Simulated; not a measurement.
**CoB2W2: relaxation and properties**

This session takes CoB2W2 and sets out to find the equilibrium cell and see whether it has a gap, which orbitals make up the states near it and how charge is shared.

Program: an electronic-structure code. Level of theory: DFT r2SCAN, scalar-relativistic, plane waves, PAW. These are calculated values, not measurements.

## 1. The starting structure

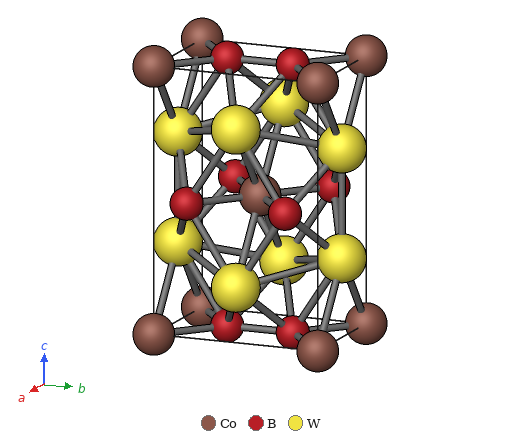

The starting structure, seen slightly off an axis (cobalt brown, boron red, tungsten yellow). Atoms on the faces are drawn again on the opposite ones. The cell drawn here is the conventional one.

Coordinates:

```
CELL_PARAMETERS angstrom
-1.58850 2.28200 3.53750
1.58850 -2.28200 3.53750
1.58850 2.28200 -3.53750
ATOMIC_POSITIONS crystal
Co 0.00000 0.00000 0.00000
B 0.70000 0.50000 0.20000
B 0.30000 0.50000 0.80000
W 0.29500 0.79500 0.50000
W 0.70500 0.20500 0.50000
```

The structure comes from the Crystallography Open Database.

## 2. A first look at the start

The input, input.yaml:

```yaml
crystal:
  lattice:
    - [-1.5885, 2.282, 3.5375]
    - [1.5885, -2.282, 3.5375]
    - [1.5885, 2.282, -3.5375]
  atoms:
    - { symbol: Co, position: [0.0, 0.0, 0.0], spin: 3.0 }
    - { symbol: B, position: [0.7, 0.5, 0.2] }
    - { symbol: B, position: [0.3, 0.5, 0.8] }
    - { symbol: W, position: [0.295, 0.795, 0.5] }
    - { symbol: W, position: [0.705, 0.205, 0.5] }
basis:
  ecutwfc: 500
kpoints:
  mp_grid: { grid: [8, 8, 8] }
hamiltonian:
  xc: r2scan
scf:
  occupations: { method: gaussian, width: 0.1 }
  lower_state_search: "off"
output:
  forces: true
  stress: true
  eigenvalues: true
  populations: true
magnetization:
  spin_polarized: true
```

Command:

```
$ dft run input.yaml --threads 1 --pin off --max-ram 2560MiB --backend cpu --events-out ev --progress --plain --runs-dir out
```

The program printed, shortened:

```text
Warning: RAYON_NUM_THREADS=1 ignored (pool sized by the plan → 1); use --threads N
[...]
Pseudopotentials: kind: paw
Pseudopotential: Co, paw, valence charge 17, recommended cutoff 500 eV (meta_gga), Co.paw
Pseudopotential: B, paw, valence charge 3, recommended cutoff 500 eV (meta_gga), B.paw
Pseudopotential: W, paw, valence charge 14, recommended cutoff 500 eV (meta_gga), W.paw
Functional definition: r2SCAN
[...]
Crystal: 5 atoms, lattice volume = 51.293 Å³
Basis set: ecut = 500 eV, 1325 PW (Γ), exchange–correlation on 144×144×144 points (64 copies of the dense FFT grid, shifted against one another)
Bands: 33, of which v1, the nominal top of the filled ones, is band 26 counted from 1 (25 counted from 0)
[...]
  atom   1  Co     0.00000000    -0.00000000     0.00000000
  atom   2  B     -0.00000000     0.42176210     0.00000000
  atom   3  B      0.00000000    -0.42176210     0.00000000
  atom   4  W     -0.00000000    -0.00000000     0.64584014
  atom   5  W      0.00000000     0.00000000    -0.64584014
[...]
--- Stress (GPa, compression-positive) ---
       -3.536500       0.000000      -0.000000
        0.000000      -3.894921       0.000000
       -0.000000       0.000000      -3.362571
  P = ⅓ Tr σ = -3.5980 GPa (-35.980 kbar)
--- Band table (eV; the first three rows and the last of 190) ---
[...]
--- Löwdin populations: 5 sites ---
  site symbol       q [e]    m [muB]
     0     Co     16.4204     0.0003
     1      B      3.7201    -0.0000
     2      B      3.7201    -0.0000
     3      W     13.4145     0.0000
     4      W     13.4145     0.0000
  spilling = 0.006088 (of n_electrons = 51.000000)
```

Run time: 4.8 min. Hardware: 1 thread of an x86-64 CPU, shared host; peak memory 0.84 GiB.

Per atom:

```csv
atom,Löwdin electrons
Co1,16.42
B2,3.72
B3,3.72
W4,13.41
W5,13.41
```

The Löwdin counts miss 0.31 of the 51 electrons, which the atomic orbitals do not span, so they are no charges.

From the probe: pressure -3.6 GPa, largest force 0.65 eV/Å, gap on this mesh none (metal). With stress or forces this large, a rough relaxation on a coarse mesh goes ahead of the careful one.

[end of part 1 of 4]
